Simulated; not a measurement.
# Lattice dynamics of Hf (P6_3/mmc, 2 atoms in the cell), part 2 of 2

How does Hf (P6_3/mmc, 2 atoms in the cell) vibrate, and is this structure a minimum?

DFT PBEsol, scalar-relativistic, plane waves, PAW.

So far: Set-up; Relaxation. The relaxed cell has a = 3.159, c = 5.000 Å (conventional setting).

## Step 3: Tight relaxation

Phonons need a cell at rest on their own settings, so the relaxation is repeated with tight tolerances on forces and stress on the k mesh and occupations of the first response run.

input.yaml

```yaml
crystal:
  lattice:
    - [3.1587671963, 0.0, 0.0]
    - [-1.5793835982, 2.7355726366, 0.0]
    - [0.0, 0.0, 5.0002085634]
  atoms:
    - { symbol: Hf, position: [0.3333333333, 0.6666666667, 0.25] }
    - { symbol: Hf, position: [0.6666666667, 0.3333333333, 0.75] }
kpoints:
  mp_grid: { grid: [18, 18, 10] }
hamiltonian:
  xc: pbesol
scf:
  occupations: { method: methfessel_paxton, width: 0.2 }
output:
  forces: true
  stress: true
  eigenvalues: true
relax:
  adjacent_minimum: "off"
  f_tol: 0.001
  max_steps: 60
  cell: { stress_tol: 0.01 }
```

On the command line:

```console
$ dft run input.yaml --threads 4 --pin off --max-ram 14336MiB --backend cpu --events-out ev --progress --plain --runs-dir out
```

Numbers of over 12 decimals in the logs are rounded to 6 here.

The program printed:

```text
[...]
Crystal: 2 atoms, lattice volume = 43.207 Å³
Basis set: ecut = 420 eV, 845 PW (Γ), exchange–correlation on 48×48×72 points (8 copies of the dense FFT grid, shifted against one another)
Bands: 32, of which v1, the nominal top of the filled ones, is band 26 counted from 1 (25 counted from 0)
Symmetry: 24 space group operations
[...]
k-points: 222 of 3240
[...]
k-point 221: bands = [... 22 lower, 18.6760, 18.6760, 19.0052, 19.0052, 20.3656, 20.3656, 23.0825, 23.0825, ... 2 higher]
--- Relaxed structure (3 steps of the walk, 3 accepted, 1 SCFs on fresh bases) ---
[...]
cell:  # Å, volume = 43.2090 Å³
    - [3.159549, 2.8874692932532022e-11, 0]
    - [-1.579774, 2.736250, 0]
    - [0, 0, 4.997970]
  atoms:
    - { symbol: Hf, position: [0.333333, 0.666667, 0.25] }
    - { symbol: Hf, position: [0.666667, 0.333333, 0.750000] }
[key lines of the parts left out:]
SCF converged after 4 iterations
Free energy (F): -31196.050178 eV
Fermi energy:    20.533353 eV
P = ⅓ Tr σ = 0.0006 GPa (0.006 kbar)
```

The job ended after 14 s (4 threads of Arm Neoverse V1, shared host; peak memory 0.54 GiB).

Little changed from the start: no atom moved by 0.005 Å and no cell edge by 0.1 %.

This step gave:

```yaml
pressure: 5.58e-4 GPa
```

The forces vanish by symmetry and the pressure is 0.001 GPa, within the tolerances set. The cell now holds 21.60 Å³/atom.

## Step 4: Zone-centre response

The zone centre is the only wavevector solved here; it holds the modes that light can see, as far as symmetry allows. No field response is asked, since the mesh shows no gap.

input.yaml, the sections that differ from step 3:

```yaml
crystal:
  lattice:
    - [3.1595489606, 0.0, 0.0]
    - [-1.5797744803, 2.7362496644, 0.0]
    - [0.0, 0.0, 4.9979703984]
  atoms:
    - { symbol: Hf, position: [0.3333333333, 0.6666666667, 0.25] }
    - { symbol: Hf, position: [0.6666666667, 0.3333333333, 0.75] }
output:
  eigenvalues: true
phonons:
  method: dfpt
# kpoints, hamiltonian, scf: as in step 3
# relax: removed
```

The program printed:

```text
zone centre: on kpoints.mp_grid the ground state, and the responses unless they are solved on pairs of k-points, stand on 546 of the mesh's 3240 k-points, reduced under 4 symmetry operations, with k and −k counted as one. Each operation leaves every solved displacement unchanged or reverses it
[...]
Crystal: 2 atoms, lattice volume = 43.209 Å³
Basis set: ecut = 420 eV, 845 PW (Γ), exchange–correlation on 48×48×72 points (8 copies of the dense FFT grid, shifted against one another)
Bands: 32, of which v1, the nominal top of the filled ones, is band 26 counted from 1 (25 counted from 0)
Symmetry: 24 space group operations
k-points: 546 of 3240 (irreducible under 4 space group operations, time reversal used)
[...]
SCF iter   1: F=—  HF=-31196.049622 eV  |F-HF|=—  |Δ(HF+E_count)|=         —  Δρ=3.22e-3  dr2=2.10e-3  ethr=1.77e-3  ⟨swp⟩=4.0  Hψ=56601  notcnv=0
[...]
SCF iter  10: F=-31196.050178 eV  HF=-31196.050178 eV  |F-HF|=1.09e-11  |Δ(HF+E_count)|=  3.64e-12  S|Δr|=    0.00e0  Δρ=2.76e-8  dr2=2.79e-13  ethr=1.00e-12  ⟨swp⟩=5.6  Hψ=79109  notcnv=0
SCF 1 converged in 10 iterations: F = -31196.050178 eV  dr2 = 2.79e-13
[...]
DFPT response loops at Γ: preconditioner auto → Kerker (q_TF=auto, 2.814 Å⁻¹) (partly filled bands, converged f_vac=0.000); β = 1.00, the filter's whole step (`scf.mixing.beta` (0.50) is not read by the response loops under this deck's `scf.mixing.preconditioner`; to damp them name `kerker` or `kerker_dos`, under which they read `scf.mixing.beta`, and type it under 1.00, their step now; both keys bind the ground state too); Broyden in place of MSR1
SCF converged after 10 iterations
[...]
Free energy (F): -31196.050178 eV
[...]
Internal energy: -31196.054281 eV  (E = F + TS)
E sigma→0 (E₀):  -31196.051204 eV
Entropy (-TS):   0.004103 eV (2.052 meV/atom)
Fermi energy:    20.533354 eV
[...]
--- Band table (eV; the first three rows and the last of 546) ---
  k-point 0: bands = [... 22 lower, 13.0158, 16.6865, 21.3099, 21.6771, 21.6771, 21.9734, 22.5377, 22.5377, ... 2 higher]
  k-point 1: bands = [... 22 lower, 13.1124, 16.6461, 21.1596, 21.6174, 21.6174, 21.8893, 22.4555, 22.4555, ... 2 higher]
  k-point 2: bands = [... 22 lower, 13.3950, 16.4974, 20.8298, 21.5084, 21.5084, 21.6548, 22.2466, 22.2466, ... 2 higher]
  k-point 545: bands = [... 22 lower, 17.7316, 17.7316, 19.7150, 19.7150, 20.4142, 20.4142, 22.7876, 22.7876, ... 2 higher]
--- Phonons (Γ-DFPT): 2 representative perturbations + reference, on 546 of 3240 k-points (Σ response iterations 6) ---
  k mesh reduced under 4 symmetry operations, with k and −k counted as one. Each operation leaves every solved displacement unchanged or reverses it
  ASR residual: 7.870e-6 → 0.000e0 eV/Å²; symmetrization residual: 1.411e-12 eV/Å²
  ASR residual per site (eV/Å²): 7.87e-6 7.87e-6
  Γ frequencies (cm⁻¹): 0.00 0.00 0.00 79.12 79.12 103.42
  non-analytic LO–TO correction: not included (Born effective charges unavailable; polar crystals: no LO–TO splitting at Γ)
```

The job ended after 61 s (4 threads; peak memory 2.4 GiB).

Numbers from this step:

| Property | Result |
| --- | --- |
| sum-rule residual before enforcement | 7.87e-6 eV/Å² |
| point group | 6/mmm |
| highest optical mode at the zone centre (no LO-TO term) | 103.4 cm⁻¹ |
| lowest optical zone-centre mode | 79.12 cm⁻¹ |

Patterns of degenerate modes are one choice out of their space. Modes at Γ:

```tsv
mode	frequency (cm⁻¹)	symmetry
1	0.0	acoustic
2	0.0	acoustic
3	0.0	acoustic
4	79.1	E2g
5	79.1	E2g
6	103.4	B1g
```

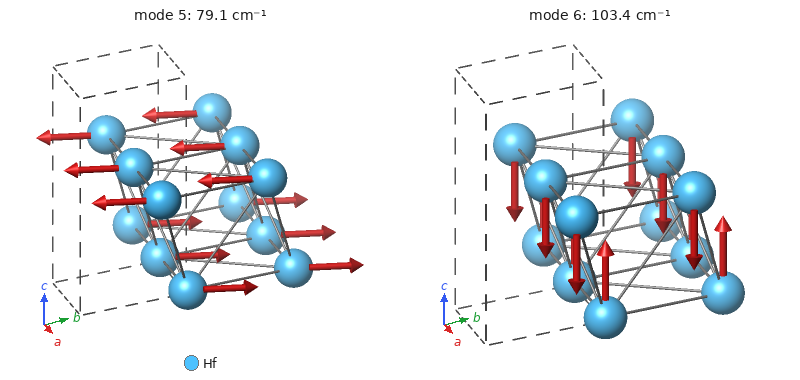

Displacement patterns of modes 5 and 6 at Γ; arrows are exaggerated. 3×2×1 cells are drawn.

Before it was imposed, the acoustic sum rule was missed by 7.9e-6 eV/Å². Small misses are needed for a sound result but don't prove that mesh and cutoff are converged. The lowest optical mode is real, 79.1 cm⁻¹.

## Step 5: What came out

| Item | Value |
| --- | --- |
| space group after relaxation (within 0.01 Å) | P6_3/mmc |
| volume per atom | 21.6 Å³ |
| electronic character | no gap on this mesh |
| highest optical mode at the zone centre (no LO-TO term) | 103 cm⁻¹ |
| lowest optical zone-centre mode | 79.1 cm⁻¹ |
| imaginary modes at Γ (the only wavevector solved) | none |

**Reading.** The structure is stable against zone-centre distortions, since no mode there is imaginary; other wavevectors were not solved, so zone-boundary instabilities are untested. The optical modes at Γ span 79 to 103 cm⁻¹. No dispersion was computed. With no gap, or one that is small against the smearing, the frequencies hang on the k mesh and the smearing, most of all near Kohn anomalies. Spin-orbit coupling is left out, which can matter for the heavy elements here. These are harmonic frequencies at zero temperature: anharmonic shifts, linewidths and thermal expansion are left out.

[Logs are printed without paths, hosts, clocks, repeated set-up lines and the standing remarks that a program may print on its own settings, such as how far it seeks lower states.]

[Hosts, paths, dates, database ids (printed as entryN), source tags and the programs' standing remarks are cut or masked in the printed files.]
